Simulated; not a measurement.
# Infrared lines of CdSe

CdSe (space group F4̄3m, No. 216), with a = 6.015 Å. Zone-centre modes computed with LDA by linear response (a plane-wave cutoff of 420 eV and 10 × 10 × 10 k-points), at the computed lattice constants. Each line is drawn with a width of 6 cm⁻¹, chosen for the plot; the lines are those of transverse modes, and the longitudinal ones of polar modes lie higher.

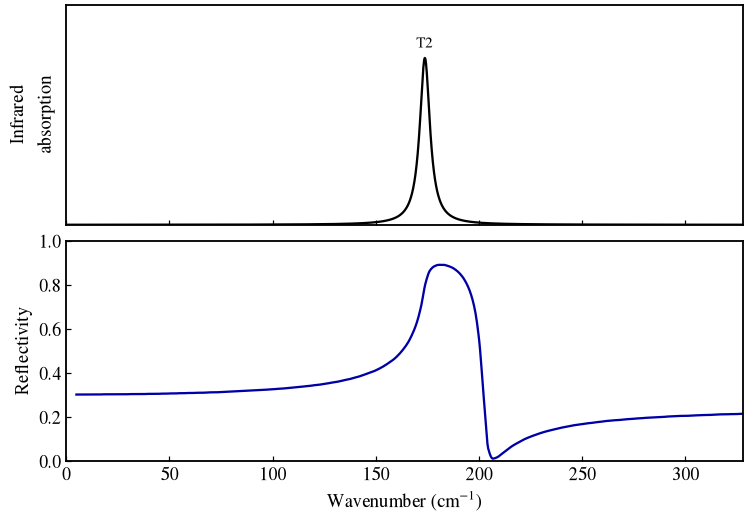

With two atoms in the primitive cell there are 3 optical modes. The two transverse ones lie at 173.8 cm⁻¹; the longitudinal one is lifted by its electric field. The vibrations raise the dielectric constant from 8.67 (electrons alone) to 11.83. By the Lyddane–Sachs–Teller relation the longitudinal partner of the single infrared mode then lies at 203 cm⁻¹. More than 80 % of the light is reflected from about 175 to 195 cm⁻¹: the reststrahlen band. The reflectivity treats each mode as an oscillator whose damping is assumed to be 2 % of its frequency.

Run time: 45 s on 4 threads of Arm Neoverse V1, shared host (DFPT phonons, LDA, CdSe, 2 atoms, k-mesh 10×10×10, cutoff 420 eV).
